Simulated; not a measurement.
# B2+ (quartet): B3LYP, r2SCAN0, BHLYP over a scan of the distance B1–B2, cc-pVTZ

How well do these functionals follow the top wave-function level for B2+ (quartet) over a scan of the distance B1–B2?

The runs use an electronic-structure code, Gaussian basis; cc-pVTZ, all electrons in the functionals.

To be run: B3LYP, r2SCAN0, BHLYP, at 1.281 Å; 1.479 Å; 1.628 Å; 1.811 Å; 1.938 Å; 2.296 Å; 2.553 Å; 3.012 Å; 3.592 Å; 4.444 Å; 5.557 Å.

29 further runs of the same task are left out: 8 for a known fault of the program, 15 that didn't finish, 6 set aside as unsound or not needed. Runs told in other sessions of the task aren't counted.

## Step 1: What is computed

The geometry derives from a PBE0/def2-TZVP stationary point (not a proven minimum). One bond is set to the value named and the two fragments are kept rigid.

2 atoms, charge 1, spin multiplicity 4.

Atoms are counted from 1 here; the program's logs count them from 0.

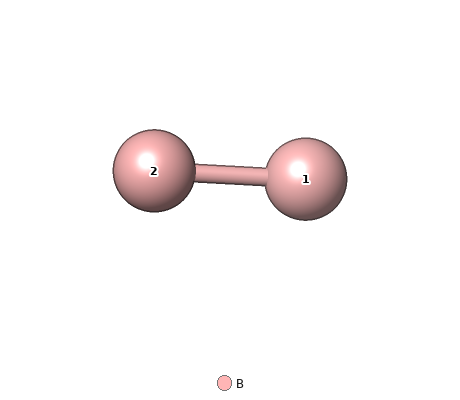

The structure; boron pink; atoms are numbered from 1 in the order of the file.

No dispersion term is added. B3LYP takes the VWN-RPA correlation.

The geometry shown and the zero of energy belong to the point 1.628 Å. The yardstick, FCI, and other wave-function levels (R restricted, U unrestricted, valence and pair active spaces) come from earlier runs.

## Step 2: B3LYP, 1.281 Å

Contents of in.yaml:

```yaml
crystal:
  periodic: [false, false, false]
  atoms:
    - {symbol: B, position_ang: [0.000000, 0.000000, 0.000000]}
    - {symbol: B, position_ang: [0.000000, 0.000000, 1.281000]}
basis:
  gaussian: {orbitals: cc-pVTZ}
total_charge: 1
magnetization: {spin_polarized: true, initial_magnetization: 3}
hamiltonian: {xc: {name: B3LYP}}
```

On the command line:

```sh
$ dft run in.yaml --threads 1 --pin off --events-out ev --progress --plain --max-ram 2393MiB
```

The program printed (excerpt; [...] marks lines left out):

```text
Functional definition: B3LYP
  name "B3LYP"
  cite "Stephens, Devlin, Chabalowski & Frisch, J. Phys. Chem. 98, 11623 (1994) doi:10.1021/j100096a001"
  cite "Becke, Phys. Rev. A 38, 3098 (1988) doi:10.1103/PhysRevA.38.3098"
  cite "Lee, Yang & Parr, Phys. Rev. B 37, 785 (1988) doi:10.1103/PhysRevB.37.785"
  cite "Vosko, Wilk & Nusair, Can. J. Phys. 58, 1200 (1980) doi:10.1139/p80-159"
[...]
424 factors; their error is unknown
[...]
mean field -1333.51740559 eV, -49.0058607647 hartree, gradient 8.5e-6 eV, S^2 3.762393; 1 other end points of the search recorded, 0 dependent functions left out
reference -1333.51759183 eV, -49.0058676090 hartree; 6, 3 occupied and 54, 57 virtual orbitals, 424 factors
Total energy: -1333.51759183 eV, -49.0058676090 hartree
```

It took 1.4 s on 1 thread of Arm Neoverse V1, shared host.

From the report: ⟨S²⟩ of the determinant 3.762 (pure quartet: 3.75).

## Step 3: B3LYP, 1.479 Å

Changes to in.yaml since step 2:

```diff
@@ -4,3 +4,3 @@
     - {symbol: B, position_ang: [0.000000, 0.000000, 0.000000]}
-    - {symbol: B, position_ang: [0.000000, 0.000000, 1.281000]}
+    - {symbol: B, position_ang: [0.000000, 0.000000, 1.479000]}
 basis:
```

Launched as before.

The program printed (excerpt; [...] marks lines left out):

```text
Functional definition: B3LYP
  name "B3LYP"
  cite "Stephens, Devlin, Chabalowski & Frisch, J. Phys. Chem. 98, 11623 (1994) doi:10.1021/j100096a001"
  cite "Becke, Phys. Rev. A 38, 3098 (1988) doi:10.1103/PhysRevA.38.3098"
  cite "Lee, Yang & Parr, Phys. Rev. B 37, 785 (1988) doi:10.1103/PhysRevB.37.785"
  cite "Vosko, Wilk & Nusair, Can. J. Phys. 58, 1200 (1980) doi:10.1139/p80-159"
[...]
424 factors; their error is unknown
[...]
mean field -1335.01184941 eV, -49.0607805621 hartree, gradient 2.6e-6 eV, S^2 3.756787; 5 other end points of the search recorded, 0 dependent functions left out
reference -1335.01204033 eV, -49.0607875784 hartree; 6, 3 occupied and 54, 57 virtual orbitals, 424 factors
Total energy: -1335.01204033 eV, -49.0607875784 hartree
```

Wall time 2.5 s (1 thread of Arm Neoverse V1, shared host).

From the report: ⟨S²⟩ of the determinant 3.757 (pure quartet: 3.75).

## Step 4: B3LYP, 1.628 Å

Changes to in.yaml since step 3:

```diff
@@ -4,3 +4,3 @@
     - {symbol: B, position_ang: [0.000000, 0.000000, 0.000000]}
-    - {symbol: B, position_ang: [0.000000, 0.000000, 1.479000]}
+    - {symbol: B, position_ang: [0.000000, 0.000000, 1.628200]}
 basis:
```

Launched as before.

The program printed (excerpt; [...] marks lines left out):

```text
Functional definition: B3LYP
  name "B3LYP"
  cite "Stephens, Devlin, Chabalowski & Frisch, J. Phys. Chem. 98, 11623 (1994) doi:10.1021/j100096a001"
  cite "Becke, Phys. Rev. A 38, 3098 (1988) doi:10.1103/PhysRevA.38.3098"
  cite "Lee, Yang & Parr, Phys. Rev. B 37, 785 (1988) doi:10.1103/PhysRevB.37.785"
  cite "Vosko, Wilk & Nusair, Can. J. Phys. 58, 1200 (1980) doi:10.1139/p80-159"
[...]
424 factors; their error is unknown
[...]
mean field -1335.32725403 eV, -49.0723714684 hartree, gradient 2.5e-6 eV, S^2 3.751458; 5 other end points of the search recorded, 0 dependent functions left out
reference -1335.32744206 eV, -49.0723783782 hartree; 6, 3 occupied and 54, 57 virtual orbitals, 424 factors
Total energy: -1335.32744206 eV, -49.0723783782 hartree
```

Wall time 2.6 s (1 thread of Arm Neoverse V1, shared host).

From the report: ⟨S²⟩ of the determinant 3.751 (pure quartet: 3.75).

## Step 5: B3LYP, 1.811 Å

Changes to in.yaml since step 4:

```diff
@@ -4,3 +4,3 @@
     - {symbol: B, position_ang: [0.000000, 0.000000, 0.000000]}
-    - {symbol: B, position_ang: [0.000000, 0.000000, 1.628200]}
+    - {symbol: B, position_ang: [0.000000, 0.000000, 1.811000]}
 basis:
```

Same command.

The program printed (excerpt; [...] marks lines left out):

```text
Functional definition: B3LYP
  name "B3LYP"
  cite "Stephens, Devlin, Chabalowski & Frisch, J. Phys. Chem. 98, 11623 (1994) doi:10.1021/j100096a001"
  cite "Becke, Phys. Rev. A 38, 3098 (1988) doi:10.1103/PhysRevA.38.3098"
  cite "Lee, Yang & Parr, Phys. Rev. B 37, 785 (1988) doi:10.1103/PhysRevB.37.785"
  cite "Vosko, Wilk & Nusair, Can. J. Phys. 58, 1200 (1980) doi:10.1139/p80-159"
[...]
424 factors; their error is unknown
[...]
mean field -1335.01623886 eV, -49.0609418717 hartree, gradient 2.0e-6 eV, S^2 3.751563; 5 other end points of the search recorded, 0 dependent functions left out
reference -1335.01642604 eV, -49.0609487504 hartree; 6, 3 occupied and 54, 57 virtual orbitals, 424 factors
Total energy: -1335.01642604 eV, -49.0609487504 hartree
```

Run time: 2.2 s. Hardware: 1 thread of Arm Neoverse V1, shared host.

From the report: ⟨S²⟩ of the determinant 3.752 (pure quartet: 3.75).

From 1.628 Å: +7.2 kcal/mol.

## Step 6: B3LYP, 1.938 Å

Changes to in.yaml since step 5:

```diff
@@ -4,3 +4,3 @@
     - {symbol: B, position_ang: [0.000000, 0.000000, 0.000000]}
-    - {symbol: B, position_ang: [0.000000, 0.000000, 1.811000]}
+    - {symbol: B, position_ang: [0.000000, 0.000000, 1.938000]}
 basis:
```

Launched as before.

The program printed (excerpt; [...] marks lines left out):

```text
Functional definition: B3LYP
  name "B3LYP"
  cite "Stephens, Devlin, Chabalowski & Frisch, J. Phys. Chem. 98, 11623 (1994) doi:10.1021/j100096a001"
  cite "Becke, Phys. Rev. A 38, 3098 (1988) doi:10.1103/PhysRevA.38.3098"
  cite "Lee, Yang & Parr, Phys. Rev. B 37, 785 (1988) doi:10.1103/PhysRevB.37.785"
  cite "Vosko, Wilk & Nusair, Can. J. Phys. 58, 1200 (1980) doi:10.1139/p80-159"
[...]
424 factors; their error is unknown
[...]
mean field -1334.58347541 eV, -49.0450381083 hartree, gradient 2.6e-5 eV, S^2 3.751671; 1 other end points of the search recorded, 0 dependent functions left out
reference -1334.58366274 eV, -49.0450449925 hartree; 6, 3 occupied and 54, 57 virtual orbitals, 424 factors
Total energy: -1334.58366274 eV, -49.0450449925 hartree
```

Wall time 0.75 s (1 thread of Arm Neoverse V1, shared host).

From the report: ⟨S²⟩ of the determinant 3.752 (pure quartet: 3.75).

From 1.628 Å: +17.2 kcal/mol.

## Step 7: B3LYP, 2.296 Å

Changes to in.yaml since step 6:

```diff
@@ -4,3 +4,3 @@
     - {symbol: B, position_ang: [0.000000, 0.000000, 0.000000]}
-    - {symbol: B, position_ang: [0.000000, 0.000000, 1.938000]}
+    - {symbol: B, position_ang: [0.000000, 0.000000, 2.296000]}
 basis:
```

The command is unchanged.

The program printed (excerpt; [...] marks lines left out):

```text
Functional definition: B3LYP
  name "B3LYP"
  cite "Stephens, Devlin, Chabalowski & Frisch, J. Phys. Chem. 98, 11623 (1994) doi:10.1021/j100096a001"
  cite "Becke, Phys. Rev. A 38, 3098 (1988) doi:10.1103/PhysRevA.38.3098"
  cite "Lee, Yang & Parr, Phys. Rev. B 37, 785 (1988) doi:10.1103/PhysRevB.37.785"
  cite "Vosko, Wilk & Nusair, Can. J. Phys. 58, 1200 (1980) doi:10.1139/p80-159"
[...]
424 factors; their error is unknown
[...]
mean field -1333.15345864 eV, -48.9924859612 hartree, gradient 1.1e-5 eV, S^2 3.752116; 3 other end points of the search recorded, 0 dependent functions left out
reference -1333.15364822 eV, -48.9924929280 hartree; 6, 3 occupied and 54, 57 virtual orbitals, 424 factors
Total energy: -1333.15364822 eV, -48.9924929280 hartree
```

It took 1.4 s on 1 thread of Arm Neoverse V1, shared host.

From the report: ⟨S²⟩ of the determinant 3.752 (pure quartet: 3.75).

From 1.628 Å: +50.1 kcal/mol.

## Step 8: B3LYP, 2.553 Å

Changes to in.yaml since step 7:

```diff
@@ -4,3 +4,3 @@
     - {symbol: B, position_ang: [0.000000, 0.000000, 0.000000]}
-    - {symbol: B, position_ang: [0.000000, 0.000000, 2.296000]}
+    - {symbol: B, position_ang: [0.000000, 0.000000, 2.553000]}
 basis:
```

The command is unchanged.

The program printed (excerpt; [...] marks lines left out):

```text
Functional definition: B3LYP
  name "B3LYP"
  cite "Stephens, Devlin, Chabalowski & Frisch, J. Phys. Chem. 98, 11623 (1994) doi:10.1021/j100096a001"
  cite "Becke, Phys. Rev. A 38, 3098 (1988) doi:10.1103/PhysRevA.38.3098"
  cite "Lee, Yang & Parr, Phys. Rev. B 37, 785 (1988) doi:10.1103/PhysRevB.37.785"
  cite "Vosko, Wilk & Nusair, Can. J. Phys. 58, 1200 (1980) doi:10.1139/p80-159"
[...]
424 factors; their error is unknown
[...]
mean field -1332.31833101 eV, -48.9617955868 hartree, gradient 2.4e-5 eV, S^2 3.759299; 6 other end points of the search recorded, 0 dependent functions left out
reference -1332.31852731 eV, -48.9618028006 hartree; 6, 3 occupied and 54, 57 virtual orbitals, 424 factors
Total energy: -1332.31852731 eV, -48.9618028006 hartree
```

Wall time 1.8 s (1 thread of Arm Neoverse V1, shared host).

From the report: ⟨S²⟩ of the determinant 3.759 (pure quartet: 3.75).

From 1.628 Å: +69.4 kcal/mol.

## Step 9: B3LYP, 3.012 Å

Changes to in.yaml since step 8:

```diff
@@ -4,3 +4,3 @@
     - {symbol: B, position_ang: [0.000000, 0.000000, 0.000000]}
-    - {symbol: B, position_ang: [0.000000, 0.000000, 2.553000]}
+    - {symbol: B, position_ang: [0.000000, 0.000000, 3.012000]}
 basis:
```

Launched as before.

The program printed (excerpt; [...] marks lines left out):

```text
Functional definition: B3LYP
  name "B3LYP"
  cite "Stephens, Devlin, Chabalowski & Frisch, J. Phys. Chem. 98, 11623 (1994) doi:10.1021/j100096a001"
  cite "Becke, Phys. Rev. A 38, 3098 (1988) doi:10.1103/PhysRevA.38.3098"
  cite "Lee, Yang & Parr, Phys. Rev. B 37, 785 (1988) doi:10.1103/PhysRevB.37.785"
  cite "Vosko, Wilk & Nusair, Can. J. Phys. 58, 1200 (1980) doi:10.1139/p80-159"
[...]
424 factors; their error is unknown
[...]
mean field -1331.63393179 eV, -48.9366443795 hartree, gradient 1.2e-5 eV, S^2 3.760449; 9 other end points of the search recorded, 0 dependent functions left out
reference -1331.63414103 eV, -48.9366520687 hartree; 6, 3 occupied and 54, 57 virtual orbitals, 424 factors
Total energy: -1331.63414103 eV, -48.9366520687 hartree
```

Wall time 3 s (1 thread of Arm Neoverse V1, shared host).

From the report: ⟨S²⟩ of the determinant 3.760 (pure quartet: 3.75).

From 1.628 Å: +85.2 kcal/mol.

## Step 10: B3LYP, 3.592 Å

Changes to in.yaml since step 9:

```diff
@@ -4,3 +4,3 @@
     - {symbol: B, position_ang: [0.000000, 0.000000, 0.000000]}
-    - {symbol: B, position_ang: [0.000000, 0.000000, 3.012000]}
+    - {symbol: B, position_ang: [0.000000, 0.000000, 3.592000]}
 basis:
```

The command is unchanged.

The program printed (excerpt; [...] marks lines left out):

```text
Functional definition: B3LYP
  name "B3LYP"
  cite "Stephens, Devlin, Chabalowski & Frisch, J. Phys. Chem. 98, 11623 (1994) doi:10.1021/j100096a001"
  cite "Becke, Phys. Rev. A 38, 3098 (1988) doi:10.1103/PhysRevA.38.3098"
  cite "Lee, Yang & Parr, Phys. Rev. B 37, 785 (1988) doi:10.1103/PhysRevB.37.785"
  cite "Vosko, Wilk & Nusair, Can. J. Phys. 58, 1200 (1980) doi:10.1139/p80-159"
[...]
424 factors; their error is unknown
[...]
mean field -1331.28023235 eV, -48.9236461646 hartree, gradient 1.4e-5 eV, S^2 3.754461; 15 other end points of the search recorded, 0 dependent functions left out
reference -1331.28046273 eV, -48.9236546310 hartree; 6, 3 occupied and 54, 57 virtual orbitals, 424 factors
Total energy: -1331.28046273 eV, -48.9236546310 hartree
```

Run time: 6.5 s. Hardware: 1 thread of Arm Neoverse V1, shared host.

From the report: ⟨S²⟩ of the determinant 3.754 (pure quartet: 3.75).

From 1.628 Å: +93.3 kcal/mol.

## Step 11: B3LYP, 4.444 Å

Changes to in.yaml since step 10:

```diff
@@ -4,3 +4,3 @@
     - {symbol: B, position_ang: [0.000000, 0.000000, 0.000000]}
-    - {symbol: B, position_ang: [0.000000, 0.000000, 3.592000]}
+    - {symbol: B, position_ang: [0.000000, 0.000000, 4.444000]}
 basis:
```

The command is unchanged.

The program printed (excerpt; [...] marks lines left out):

```text
Functional definition: B3LYP
  name "B3LYP"
  cite "Stephens, Devlin, Chabalowski & Frisch, J. Phys. Chem. 98, 11623 (1994) doi:10.1021/j100096a001"
  cite "Becke, Phys. Rev. A 38, 3098 (1988) doi:10.1103/PhysRevA.38.3098"
  cite "Lee, Yang & Parr, Phys. Rev. B 37, 785 (1988) doi:10.1103/PhysRevB.37.785"
  cite "Vosko, Wilk & Nusair, Can. J. Phys. 58, 1200 (1980) doi:10.1139/p80-159"
[...]
424 factors; their error is unknown
[...]
mean field -1331.07412357 eV, -48.9160718069 hartree, gradient 6.0e-6 eV, S^2 3.751651; 15 other end points of the search recorded, 0 dependent functions left out
reference -1331.07438165 eV, -48.9160812911 hartree; 6, 3 occupied and 54, 57 virtual orbitals, 424 factors
Total energy: -1331.07438165 eV, -48.9160812911 hartree
```

Run time: 8.5 s. Hardware: 1 thread of Arm Neoverse V1, shared host.

From the report: ⟨S²⟩ of the determinant 3.752 (pure quartet: 3.75).

From 1.628 Å: +98.1 kcal/mol.

## Step 12: B3LYP, 5.557 Å

Changes to in.yaml since step 11:

```diff
@@ -4,3 +4,3 @@
     - {symbol: B, position_ang: [0.000000, 0.000000, 0.000000]}
-    - {symbol: B, position_ang: [0.000000, 0.000000, 4.444000]}
+    - {symbol: B, position_ang: [0.000000, 0.000000, 5.557000]}
 basis:
```

The command is unchanged.

The program printed (excerpt; [...] marks lines left out):

```text
Functional definition: B3LYP
  name "B3LYP"
  cite "Stephens, Devlin, Chabalowski & Frisch, J. Phys. Chem. 98, 11623 (1994) doi:10.1021/j100096a001"
  cite "Becke, Phys. Rev. A 38, 3098 (1988) doi:10.1103/PhysRevA.38.3098"
  cite "Lee, Yang & Parr, Phys. Rev. B 37, 785 (1988) doi:10.1103/PhysRevB.37.785"
  cite "Vosko, Wilk & Nusair, Can. J. Phys. 58, 1200 (1980) doi:10.1139/p80-159"
[...]
424 factors; their error is unknown
[...]
mean field -1331.03764462 eV, -48.9147312302 hartree, gradient 6.2e-7 eV, S^2 3.751097; 16 other end points of the search recorded, 0 dependent functions left out
reference -1331.03792723 eV, -48.9147416156 hartree; 6, 3 occupied and 54, 57 virtual orbitals, 424 factors
Total energy: -1331.03792723 eV, -48.9147416156 hartree
```

Wall time 10 s (1 thread of Arm Neoverse V1, shared host).

From the report: ⟨S²⟩ of the determinant 3.751 (pure quartet: 3.75).

From 1.628 Å: +98.9 kcal/mol.

## Step 13: r2SCAN0, 1.281 Å

Contents of in.yaml:

```yaml
crystal:
  periodic: [false, false, false]
  atoms:
    - {symbol: B, position_ang: [0.000000, 0.000000, 0.000000]}
    - {symbol: B, position_ang: [0.000000, 0.000000, 1.281000]}
basis:
  gaussian: {orbitals: cc-pVTZ}
total_charge: 1
magnetization: {spin_polarized: true, initial_magnetization: 3}
hamiltonian: {xc: {name: r2SCAN0}}
```

Launched as before.

The program printed (excerpt; [...] marks lines left out):

```text
Functional definition: r2SCAN0
  name "r2SCAN0"
  cite "Bursch, Neugebauer, Ehlert & Grimme, J. Chem. Phys. 156, 134105 (2022) doi:10.1063/5.0086040"
  cite "Furness, Kaplan, Ning, Perdew & Sun, J. Phys. Chem. Lett. 11, 8208 (2020) doi:10.1021/acs.jpclett.0c02405"
  cite "Furness, Kaplan, Ning, Perdew & Sun, J. Phys. Chem. Lett. 11, 9248 (2020) doi:10.1021/acs.jpclett.0c03077"
  parent r2scan
[...]
424 factors; their error is unknown
[...]
mean field -1332.67870888 eV, -48.9750392293 hartree, gradient 9.2e-6 eV, S^2 3.782127; 1 other end points of the search recorded, 0 dependent functions left out
reference -1332.67871988 eV, -48.9750396335 hartree; 6, 3 occupied and 54, 57 virtual orbitals, 424 factors
Total energy: -1332.67871988 eV, -48.9750396335 hartree
```

Run time: 2.2 s. Hardware: 1 thread of Arm Neoverse V1, shared host.

From the report: ⟨S²⟩ of the determinant 3.782 (pure quartet: 3.75).

## Step 14: r2SCAN0, 1.479 Å

Changes to in.yaml since step 13:

```diff
@@ -4,3 +4,3 @@
     - {symbol: B, position_ang: [0.000000, 0.000000, 0.000000]}
-    - {symbol: B, position_ang: [0.000000, 0.000000, 1.281000]}
+    - {symbol: B, position_ang: [0.000000, 0.000000, 1.479000]}
 basis:
```

Same command.

The program printed (excerpt; [...] marks lines left out):

```text
Functional definition: r2SCAN0
  name "r2SCAN0"
  cite "Bursch, Neugebauer, Ehlert & Grimme, J. Chem. Phys. 156, 134105 (2022) doi:10.1063/5.0086040"
  cite "Furness, Kaplan, Ning, Perdew & Sun, J. Phys. Chem. Lett. 11, 8208 (2020) doi:10.1021/acs.jpclett.0c02405"
  cite "Furness, Kaplan, Ning, Perdew & Sun, J. Phys. Chem. Lett. 11, 9248 (2020) doi:10.1021/acs.jpclett.0c03077"
  parent r2scan
[...]
424 factors; their error is unknown
[...]
mean field -1334.17931398 eV, -49.0301854494 hartree, gradient 5.5e-6 eV, S^2 3.766071; 4 other end points of the search recorded, 0 dependent functions left out
reference -1334.17932474 eV, -49.0301858450 hartree; 6, 3 occupied and 54, 57 virtual orbitals, 424 factors
Total energy: -1334.17932474 eV, -49.0301858450 hartree
```

Wall time 3.9 s (1 thread of Arm Neoverse V1, shared host).

From the report: ⟨S²⟩ of the determinant 3.766 (pure quartet: 3.75).

## Step 15: r2SCAN0, 1.628 Å

Changes to in.yaml since step 14:

```diff
@@ -4,3 +4,3 @@
     - {symbol: B, position_ang: [0.000000, 0.000000, 0.000000]}
-    - {symbol: B, position_ang: [0.000000, 0.000000, 1.479000]}
+    - {symbol: B, position_ang: [0.000000, 0.000000, 1.628200]}
 basis:
```

The command is unchanged.

The program printed (excerpt; [...] marks lines left out):

```text
Functional definition: r2SCAN0
  name "r2SCAN0"
  cite "Bursch, Neugebauer, Ehlert & Grimme, J. Chem. Phys. 156, 134105 (2022) doi:10.1063/5.0086040"
  cite "Furness, Kaplan, Ning, Perdew & Sun, J. Phys. Chem. Lett. 11, 8208 (2020) doi:10.1021/acs.jpclett.0c02405"
  cite "Furness, Kaplan, Ning, Perdew & Sun, J. Phys. Chem. Lett. 11, 9248 (2020) doi:10.1021/acs.jpclett.0c03077"
  parent r2scan
[...]
424 factors; their error is unknown
[...]
mean field -1334.49786379 eV, -49.0418919392 hartree, gradient 5.0e-7 eV, S^2 3.752861; 4 other end points of the search recorded, 0 dependent functions left out
reference -1334.49787449 eV, -49.0418923322 hartree; 6, 3 occupied and 54, 57 virtual orbitals, 424 factors
Total energy: -1334.49787449 eV, -49.0418923322 hartree
```

Wall time 4.2 s (1 thread of Arm Neoverse V1, shared host).

From the report: ⟨S²⟩ of the determinant 3.753 (pure quartet: 3.75).

## Step 16: r2SCAN0, 1.811 Å

Changes to in.yaml since step 15:

```diff
@@ -4,3 +4,3 @@
     - {symbol: B, position_ang: [0.000000, 0.000000, 0.000000]}
-    - {symbol: B, position_ang: [0.000000, 0.000000, 1.628200]}
+    - {symbol: B, position_ang: [0.000000, 0.000000, 1.811000]}
 basis:
```

Launched as before.

The program printed (excerpt; [...] marks lines left out):

```text
Functional definition: r2SCAN0
  name "r2SCAN0"
  cite "Bursch, Neugebauer, Ehlert & Grimme, J. Chem. Phys. 156, 134105 (2022) doi:10.1063/5.0086040"
  cite "Furness, Kaplan, Ning, Perdew & Sun, J. Phys. Chem. Lett. 11, 8208 (2020) doi:10.1021/acs.jpclett.0c02405"
  cite "Furness, Kaplan, Ning, Perdew & Sun, J. Phys. Chem. Lett. 11, 9248 (2020) doi:10.1021/acs.jpclett.0c03077"
  parent r2scan
[...]
424 factors; their error is unknown
[...]
mean field -1334.16034408 eV, -49.0294883184 hartree, gradient 1.1e-5 eV, S^2 3.753036; 4 other end points of the search recorded, 0 dependent functions left out
reference -1334.16035488 eV, -49.0294887156 hartree; 6, 3 occupied and 54, 57 virtual orbitals, 424 factors
Total energy: -1334.16035488 eV, -49.0294887156 hartree
```

Run time: 3.4 s. Hardware: 1 thread of Arm Neoverse V1, shared host.

From the report: ⟨S²⟩ of the determinant 3.753 (pure quartet: 3.75).

From 1.628 Å: +7.8 kcal/mol.

## Step 17: r2SCAN0, 1.938 Å

Changes to in.yaml since step 16:

```diff
@@ -4,3 +4,3 @@
     - {symbol: B, position_ang: [0.000000, 0.000000, 0.000000]}
-    - {symbol: B, position_ang: [0.000000, 0.000000, 1.811000]}
+    - {symbol: B, position_ang: [0.000000, 0.000000, 1.938000]}
 basis:
```

Launched as before.

The program printed (excerpt; [...] marks lines left out):

```text
Functional definition: r2SCAN0
  name "r2SCAN0"
  cite "Bursch, Neugebauer, Ehlert & Grimme, J. Chem. Phys. 156, 134105 (2022) doi:10.1063/5.0086040"
  cite "Furness, Kaplan, Ning, Perdew & Sun, J. Phys. Chem. Lett. 11, 8208 (2020) doi:10.1021/acs.jpclett.0c02405"
  cite "Furness, Kaplan, Ning, Perdew & Sun, J. Phys. Chem. Lett. 11, 9248 (2020) doi:10.1021/acs.jpclett.0c03077"
  parent r2scan
[...]
424 factors; their error is unknown
[...]
mean field -1333.69510645 eV, -49.0123911510 hartree, gradient 3.3e-5 eV, S^2 3.753215; 1 other end points of the search recorded, 0 dependent functions left out
reference -1333.69511718 eV, -49.0123915452 hartree; 6, 3 occupied and 54, 57 virtual orbitals, 424 factors
Total energy: -1333.69511718 eV, -49.0123915452 hartree
```

It took 1.5 s on 1 thread of Arm Neoverse V1, shared host.

From the report: ⟨S²⟩ of the determinant 3.753 (pure quartet: 3.75).

From 1.628 Å: +18.5 kcal/mol.

[end of part 1 of 2]
